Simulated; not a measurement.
## V_F in LiF (Fm-3m), charge −1

Aim: the structure, spin and electronic states of V_F in LiF (Fm-3m) with charge −1. The model is a cell of 54 host atoms with 1 F taken out.

Main program and level: unnamed code; plane-wave PAW DFT, PBEsol and HSE06; relaxation and single points of a defect supercell at fixed charge in a uniform background.

## (1) The structure

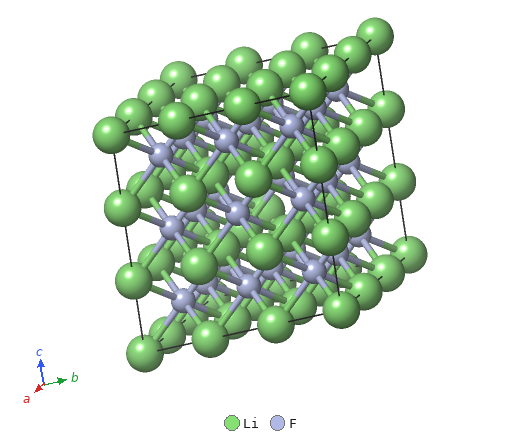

Start, viewed slightly off an axis; lithium green, fluorine light blue. Bonds to atoms that aren't drawn are left out. Some periodic images of atoms are drawn too.

The cell holds 53 atoms: 27 Li and 26 F. Its edges and angles: a = 8.499 Å, b = 8.499 Å, c = 8.499 Å, α = 60.0°, β = 60.0°, γ = 60.0°. It derives from LiF (space group Fm-3m). Nearest the centre at fractional (0.500, 0.500, 0.500): Li28 at 2.00 Å, Li32 at 2.00 Å, Li44 at 2.00 Å, Li34 at 2.00 Å, Li50 at 2.00 Å, Li46 at 2.00 Å, F12 at 2.83 Å, F16 at 2.83 Å. The cell carries charge −1.

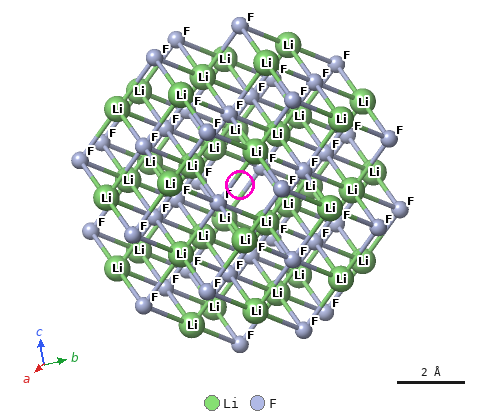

The atoms within 5 Å of the centre. A ring marks the centre wherever it is empty.

Structure file:

```xyz
53
Lattice="0.0000 6.0099 6.0099 6.0099 0.0000 6.0099 6.0099 6.0099 0.0000" Properties=species:S:1:pos:R:3 pbc="T T T"
Li    0.0000    0.0000    0.0000
F     2.0033    2.0033    2.0033
Li    2.0033    2.0033    0.0000
F     4.0066    4.0066    2.0033
Li    4.0066    4.0066    0.0000
F     6.0099    6.0099    2.0033
Li    2.0033    0.0000    2.0033
F     4.0066    2.0033    4.0066
Li    4.0066    2.0033    2.0033
F     6.0099    4.0066    4.0066
Li    6.0099    4.0066    2.0033
F     8.0132    6.0099    4.0066
Li    4.0066    0.0000    4.0066
F     6.0099    2.0033    6.0099
Li    6.0099    2.0033    4.0066
F     8.0132    4.0066    6.0099
Li    8.0132    4.0066    4.0066
F    10.0165    6.0099    6.0099
Li    0.0000    2.0033    2.0033
F     2.0033    4.0066    4.0066
Li    2.0033    4.0066    2.0033
F     4.0066    6.0099    4.0066
Li    4.0066    6.0099    2.0033
F     6.0099    8.0132    4.0066
Li    2.0033    2.0033    4.0066
F     4.0066    4.0066    6.0099
Li    4.0066    4.0066    4.0066
Li    6.0099    6.0099    4.0066
F     8.0132    8.0132    6.0099
Li    4.0066    2.0033    6.0099
F     6.0099    4.0066    8.0132
Li    6.0099    4.0066    6.0099
F     8.0132    6.0099    8.0132
Li    8.0132    6.0099    6.0099
F    10.0165    8.0132    8.0132
Li    0.0000    4.0066    4.0066
F     2.0033    6.0099    6.0099
Li    2.0033    6.0099    4.0066
F     4.0066    8.0132    6.0099
Li    4.0066    8.0132    4.0066
F     6.0099   10.0165    6.0099
Li    2.0033    4.0066    6.0099
F     4.0066    6.0099    8.0132
Li    4.0066    6.0099    6.0099
F     6.0099    8.0132    8.0132
Li    6.0099    8.0132    6.0099
F     8.0132   10.0165    8.0132
Li    4.0066    4.0066    8.0132
F     6.0099    6.0099   10.0165
Li    6.0099    6.0099    8.0132
F     8.0132    8.0132   10.0165
Li    8.0132    8.0132    8.0132
F    10.0165   10.0165   10.0165
```

Screening for the image-charge correction: ε∞ = 2.09, ε0 = 9.46, from a response run on this crystal (DFPT, PBEsol) at that run's own cell.

The cell's shortest repeat is 8.5 Å.

## (2) Relaxing the atoms, PBEsol

Random displacements of about 0.05 Å break the site symmetry at the start, so that the relaxation can reach a distorted minimum if there is one. Forces are taken at one point at (¼, ¼, ¼). The cell holds 1 electron more than the neutral one, with a uniform background that keeps it neutral on the whole.

Input file qm1.relax/input.yaml:

```yaml
crystal:
  lattice:
    - [0.0, 2.00329385, 2.00329385]
    - [2.00329385, 0.0, 2.00329385]
    - [2.00329385, 2.00329385, 0.0]
  atoms:
    - { symbol: Li, position: [0.0, 0.0, 0.0] }
    - { symbol: F, position: [0.5, 0.5, 0.5] }
  supercell: [3, 3, 3]
  defects: [{ vacancy: 27 }]
total_charge: -1
basis:
  ecutwfc: 420
  xc_grid: 2
hamiltonian:
  xc: pbesol
  pseudopotentials: { kind: paw, paw: { folder: soft_1 }, xc_functional: pbe }
kpoints:
  mp_grid: { grid: [1, 1, 1], shift: [0.25, 0.25, 0.25] }
scf:
  occupations: { method: fixed }
  max_iter: 60
output:
  forces: true
  charged_corrections:
    epsilon: 2.09
    static_epsilon: 9.46
    defect_position: [0.5, 0.5, 0.5]
relax:
  f_tol: 0.02
  max_steps: 60
  random_displacement: { amplitude: 0.05, seed: 1402 }
checkpoint:
  write: "../qm1.relax.run"
  compress: false
  write_wavefunctions: true
  write_every: 100000
```

Started as:

```
$ dft run input.yaml --threads 8 --pin off --max-ram 18841MiB --backend cpu --events-out ev --progress --plain --runs-dir out
```

Numbers of over 12 decimals in the logs are rounded to 6 here.

Output:

```text
[... repeated set-up lines and file paths are left out, and long positions are rounded to six places ...]
Engine: dft, aarch64-unknown-linux-gnu
Pseudopotentials: kind: paw
Pseudopotential: Li, paw, valence charge 3, recommended cutoff 420 eV (normal), soft_1/Li.paw
Pseudopotential: F, paw, valence charge 7, recommended cutoff 420 eV (normal), soft_1/F.paw
Functional definition: PBEsol
  exchange = pbesol_x
  correlation = pbesol_c
Crystal: 53 atoms, lattice volume = 434.138 Å³
Basis set: ecut = 420 eV, 8441 PW (Γ), exchange–correlation on 120×120×120 points (8 copies of the dense FFT grid, shifted against one another)
Bands: 185, of which v1, the nominal top of the filled ones, is band 132 counted from 1 (131 counted from 0)
Symmetry: 1 space group operations
k-points: 1
Non-local potential: Li, projectors of the file, l = 0: 3, l = 1: 2, l = 2: 1
Non-local potential: F, projectors of the file, l = 0: 2, l = 1: 2, l = 2: 1
PAW form: soft (Blöchl's): semilocal exchange-correlation on the pseudo side does not see the compensation charge
PAW frozen core: F, regenerated for the run's functional, and the local potential with it (the file was generated under x = pbe(κ = 0.804, μ = 0.219515), c = pbe(β = 0.066725))
PAW one-centre angular grid: Li, 110 points (default); XC on 64 Gauss nodes
PAW one-centre angular grid: F, 110 points (default); XC on 64 Gauss nodes
Initial density: superposition of atomic densities (chi_scale 0.1, normalization cell, long waves kept (reshape's long-wave potential 0.30 eV rms))
Initial wavefunctions: pseudopotential atomic-orbital guess
Functional: x = pbesol(κ = 0.804, μ = 0.123457), c = pbesol(β = 0.046)
SCF iter   1: F=—  HF=-26365.554264 eV  |F-HF|=—  |Δ(HF+E_count)|=         —  Δρ=7.34e-2  dr2=1.92e1  ethr=3.10e-3  ⟨swp⟩=5.0  Hψ=610  notcnv=0  defer=51
preconditioner: auto → Resta (q_TF=auto, 2.511 Å⁻¹)  ε∞=2.8  [insulator: Δε(μ)=4.013 eV  Ē_g=19.276 eV  n_scr=112 (ndim 8)  ℏωp=25.8 eV  f_vac=0.000  ε∞_Penn≈2.8]
SCF iter   2: F=—  HF=-26363.591133 eV  |F-HF|=—  |Δ(HF+E_count)|=    1.96e0  Δρ=3.52e-2  dr2=4.38e0  ethr=3.10e-3  ⟨swp⟩=2.0  Hψ=281  notcnv=0  defer=44
SCF iter   3: F=—  HF=-26363.600863 eV  |F-HF|=—  |Δ(HF+E_count)|=   9.73e-3  Δρ=1.46e-2  dr2=9.67e-1  ethr=1.66e-3  ⟨swp⟩=3.0  Hψ=274  notcnv=0  defer=51
SCF iter   4: F=—  HF=-26363.529107 eV  |F-HF|=—  |Δ(HF+E_count)|=   7.18e-2  Δρ=2.07e-3  dr2=1.56e-2  ethr=3.66e-4  ⟨swp⟩=3.0  Hψ=306  notcnv=0  defer=51
SCF iter   5: F=—  HF=-26363.536475 eV  |F-HF|=—  |Δ(HF+E_count)|=   7.37e-3  Δρ=1.00e-3  dr2=4.08e-3  ethr=5.90e-6  ⟨swp⟩=2.0  Hψ=270  notcnv=0  defer=51
SCF iter   6: F=—  HF=-26363.536362 eV  |F-HF|=—  |Δ(HF+E_count)|=   1.13e-4  Δρ=3.84e-4  dr2=5.49e-4  ethr=1.54e-6  ⟨swp⟩=3.0  Hψ=248  notcnv=0  defer=51
SCF iter   7: F=—  HF=-26363.536244 eV  |F-HF|=—  |Δ(HF+E_count)|=   1.18e-4  Δρ=9.51e-5  dr2=4.83e-5  ethr=2.08e-7  ⟨swp⟩=2.0  Hψ=237  notcnv=0  defer=51
SCF iter   8: F=-26363.536247 eV  HF=-26363.536248 eV  |F-HF|=5.24e-7  |Δ(HF+E_count)|=   4.05e-6  Δρ=2.20e-5  dr2=1.80e-6  ethr=3.79e-9  ⟨swp⟩=4.0  Hψ=454  notcnv=0
SCF 1 converged in 8 iterations: F = -26363.536247 eV  dr2 = 1.80e-6
  greatest PAW one-centre occupation: 1.000 electrons in one spin orbital (limit 2), on the Li atom at site 6 (counted from 0), in its partial waves of l = 0
relax step   1: F+E_penalty+E_count = -26363.53624746 eV  Δ(F+E_penalty+E_count) = +0.000e0 eV  max|allowed force component| = 8.627e-1 eV/Å  Δτ_max = 0.0000 Å  (8 SCF iters, dr2 threshold 1.00e-5 eV, accepted)
[... the SCF cycles and remarks between the steps are left out from here to the last step ...]
relax step   2: F+E_penalty+E_count = -26364.06865522 eV  Δ(F+E_penalty+E_count) = -5.324e-1 eV  max|allowed force component| = 5.122e-1 eV/Å  Δτ_max = 0.0620 Å  (5 SCF iters, dr2 threshold 4.65e-5 eV, accepted)
relax step   3: F+E_penalty+E_count = -26364.35996340 eV  Δ(F+E_penalty+E_count) = -2.913e-1 eV  max|allowed force component| = 1.253e-1 eV/Å  Δτ_max = 0.0841 Å  (6 SCF iters, dr2 threshold 1.64e-5 eV, accepted)
relax step   4: F+E_penalty+E_count = -26364.37830893 eV  Δ(F+E_penalty+E_count) = -1.835e-2 eV  max|allowed force component| = 8.398e-3 eV/Å  Δτ_max = 0.0209 Å  (5 SCF iters, dr2 threshold 9.81e-7 eV, accepted)
iter 1 solved again at ethr=2.20e-10 eV; its pass at ethr=3.10e-3 eV (dr2=5.80e-7 eV) is discarded
SCF iter   1: F=—  HF=-26364.378649 eV  |F-HF|=—  |Δ(HF+E_count)|=         —  Δρ=1.45e-5  dr2=5.82e-7  ethr=2.20e-10  ⟨swp⟩=1.0  Hψ=451  notcnv=0  defer=44
SCF iter   2: F=—  HF=-26364.378309 eV  |F-HF|=—  |Δ(HF+E_count)|=   3.40e-4  Δρ=7.04e-6  dr2=1.78e-7  ethr=2.20e-10  ⟨swp⟩=2.0  Hψ=273  notcnv=0  defer=44
SCF iter   3: F=-26364.378309 eV  HF=-26364.378309 eV  |F-HF|=8.20e-9  |Δ(HF+E_count)|=   8.71e-8  Δρ=3.48e-6  dr2=4.89e-8  ethr=3.79e-11  ⟨swp⟩=3.0  Hψ=453  notcnv=0
SCF 5 converged in 3 iterations: F = -26364.378309 eV  dr2 = 4.89e-8
relax step   5: F+E_penalty+E_count = -26364.37830905 eV  Δ(F+E_penalty+E_count) = -1.196e-7 eV  max|allowed force component| = 8.436e-3 eV/Å  Δτ_max = 0.0000 Å  (3 SCF iters, accepted)
NSCF: frozen V_eff on 1 k-points
the band table was solved once a step of the walk had ended and its energy, with any forces and stress, was formed, with the checks that follow a solve (894 applications of the Hamiltonian). They found nothing against the state; [...]
SCF converged after 3 iterations
Free energy (F): -26364.378309 eV
Harris-Foulkes:  -26364.378309 eV  (|F-HF|=8.20e-9)
Internal energy: -26364.378309 eV  (E = F + TS)
E sigma→0 (E₀):  -26364.378309 eV
Fermi energy:    7.704442 eV
--- Per-component energies (eV) ---
  E_band       = -3151.164110
  E_kinetic    = 5638.048247
  E_local      = -17498.509325  (includes V_loc(G=0)·N_el)
  E_nonlocal   = 1754.885205
  E_hartree    = 6100.834862
  E_xc         = -2248.843496
  E_vxc        = -2905.478951  (∫ρ·V_xc dr)
  E_paw        = -5767.695498  (= ΣΔE_a)
  E_vpaw       = -2341.793613  (= ΣTr[D̂ρ^β])
  E_aug_tail   = 0.025660  (compensation charges beyond the density's cutoff)
  E_ewald      = -14344.227472
  E_core_change = 1.103509  (= ΣΔE_core)
  E_smearing   = -0.000000  (= −TS)
  E_closure    = 0.000000  (closes the sum)
  E_deformation_potential = -15.574763  (in the stress; not in F)
  Σ components = -26364.378309   (vs F -26364.378309, Δ=0.00e0)
--- Forces (eV/Å), atoms counted from 1 ---
  atom   1  Li    -0.00162626    -0.00113436    -0.00169647
  atom   2  F     -0.00155265    -0.00175320    -0.00031373
  [... 7 atoms left out ...]
  atom  10  F      0.00309059    -0.00034405     0.00028021
  [... 1 atom left out ...]
  atom  12  F     -0.00526403    -0.00143882     0.00141797
  [... 11 atoms left out ...]
  atom  24  F     -0.00429761     0.00280441    -0.00318454
  [... 3 atoms left out ...]
  atom  28  Li    -0.00176552    -0.00090523    -0.00262375
  [... 2 atoms left out ...]
  atom  31  F     -0.00225848    -0.00251039     0.00033840
  atom  32  Li    -0.00085762    -0.00326610    -0.00054707
  [... 1 atom left out ...]
  atom  34  Li     0.00230925     0.00137674     0.00551691
  [... 9 atoms left out ...]
  atom  44  Li    -0.00400313    -0.00100919     0.00034603
  [... 1 atom left out ...]
  atom  46  Li     0.00177525     0.00370844     0.00017077
  [... 3 atoms left out ...]
  atom  50  Li     0.00311145     0.00056951     0.00436798
  [... 3 atoms left out ...]
  max |Σ_I F_I| component: 9.65e-5 eV/Å
--- Charged-cell corrections in eV (Makov–Payne, q = -1.000 e, ε = 9.460) ---
  F (periodic)     = -26364.378309  (uncorrected; the corrections below are reported, never added to it)
  E_corr1          = +0.290309  (monopole, q²α_M/2εL)
  F Makov-Payne    = -26364.088000  (F + E_corr1; no measured alignment; for a localised charge, not one spread in a band: unchecked)
  no potential alignment in this run, which stands beside a crystal: run the host's input off dft write-host-input, and read the two finished runs by dft place-levels (neither reads a slab, a wire or a sheet, whose cell leaves a vacuum)
--- Band table (eV) ---
  k-point 0: bands = ["-39.5526", "-39.4897", "-39.4781", "-39.4643", [... 177 left out ...] "18.1494", "18.2006", "18.5227", "18.7547"]
--- Relaxed structure (5 steps of the walk, 5 accepted, 0 SCFs on fresh bases) ---
  F+E_penalty+E_count = -26364.37830905 eV   max|allowed force component| = 8.436e-3 eV/Å
  atoms:
    - { symbol: Li, position: [0.000347, 0.000221, 0.000297] }
    - { symbol: F, position: [0.166888, 0.166704, 0.166888] }
    [... 7 atoms left out ...]
    - { symbol: F, position: [0.159626, 0.499940, 0.500059] }
    [... 1 atom left out ...]
    - { symbol: F, position: [0.159225, 0.500256, 0.841320] }
    [... 11 atoms left out ...]
    - { symbol: F, position: [0.500202, 0.159397, 0.841200] }
    [... 3 atoms left out ...]
    - { symbol: Li, position: [0.340274, 0.340251, 0.659911] }
    [... 2 atoms left out ...]
    - { symbol: F, position: [0.500334, 0.841012, 0.159489] }
    - { symbol: Li, position: [0.340330, 0.659702, 0.340428] }
    [... 1 atom left out ...]
    - { symbol: Li, position: [0.340550, 0.659969, 0.660431] }
    [... 9 atoms left out ...]
    - { symbol: Li, position: [0.659765, 0.340181, 0.340441] }
    [... 1 atom left out ...]
    - { symbol: Li, position: [0.660202, 0.340568, 0.660250] }
    [... 3 atoms left out ...]
    - { symbol: Li, position: [0.660190, 0.659913, 0.340842] }
    [... 3 atoms left out ...]
```

Run time: 7.6 s. Hardware: 8 threads of Arm Neoverse V2, shared host; peak memory 0.81 GiB; 49 s of CPU time.

Step by step:

| step | energy less that of the first step (eV) | largest force component (eV/Å) |
| --- | --- | --- |
| 1 | 0.0000 | 0.8627 |
| 2 | -0.5324 | 0.5122 |
| 3 | -0.8237 | 0.1253 |
| 4 | -0.8421 | 0.0084 |
| 5 | -0.8421 | 0.0084 |

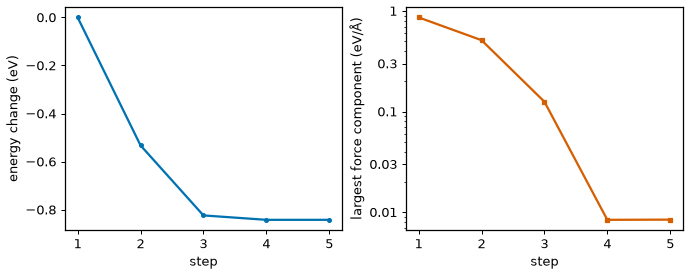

Energy and largest force along the relaxation.

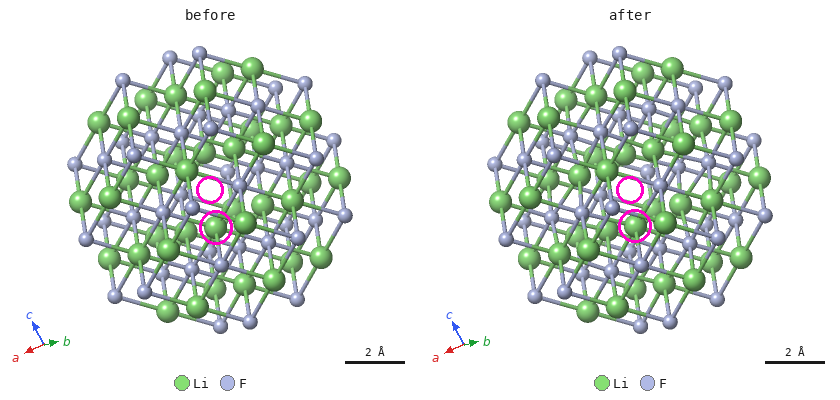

Before and after: the atoms that start within 5 Å of the centre. Li50, which moves most, is ringed if it is among them. A ring with no atom in it marks the empty centre.

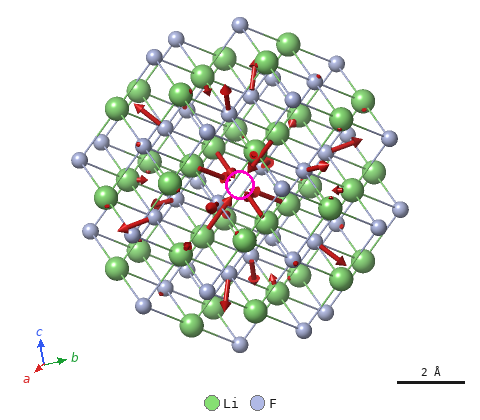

Displacements in the relaxation from the typed sites near the centre, exaggerated, the mean shift taken out; the longest in the cell stands for 0.08 Å. A ring marks the centre wherever it is empty.

The atoms that moved most (Å, from the sites as typed, ahead of the random displacement, the mean shift of all atoms taken out):

| atom | dx | dy | dz | length |
| --- | --- | --- | --- | --- |
| Li50 | 0.002 | 0.003 | -0.082 | 0.082 |
| Li44 | 0.081 | -0.002 | -0.003 | 0.081 |
| Li32 | -0.002 | 0.081 | -0.002 | 0.081 |
| Li46 | 0.002 | -0.081 | 0.002 | 0.081 |
| Li28 | -0.002 | -0.003 | 0.081 | 0.081 |
| Li34 | -0.081 | 0.002 | 0.001 | 0.081 |
| F12 | 0.047 | 0.000 | -0.046 | 0.065 |
| F39 | -0.047 | 0.046 | 0.000 | 0.065 |

The largest force component ends at 0.0084 eV/Å, within the tolerance of 0.02 eV/Å. The energy fell by 0.84 eV, counted from the randomly displaced start.

The atoms nearest to the centre after the run:

| atom | distance (Å) |
| --- | --- |
| Li32 | 1.919 |
| Li44 | 1.919 |
| Li28 | 1.920 |
| Li50 | 1.924 |
| Li34 | 1.926 |
| Li46 | 1.926 |
| F26 | 2.893 |
| F10 | 2.893 |
| F22 | 2.893 |
| F31 | 2.896 |
| F16 | 2.897 |
| F24 | 2.897 |
| F43 | 2.898 |
| F12 | 2.899 |
| F39 | 2.899 |
| F33 | 2.900 |

[end of part 1 of 2]

[Logs are printed without paths, hosts, clocks, repeated set-up lines and the standing remarks that a program may print on its own settings, such as how far it seeks lower states.]

[Hosts, paths, dates, database ids (printed as entryN), source tags and the programs' standing remarks are cut or masked in the printed files.]

[A defect's name tells the site on which it was built; relaxed atoms can leave that site.]

[For some hosts the program warned that the k-mesh of the response run may be too coarse for force constants and the static dielectric constant; such warnings are not shown here.]
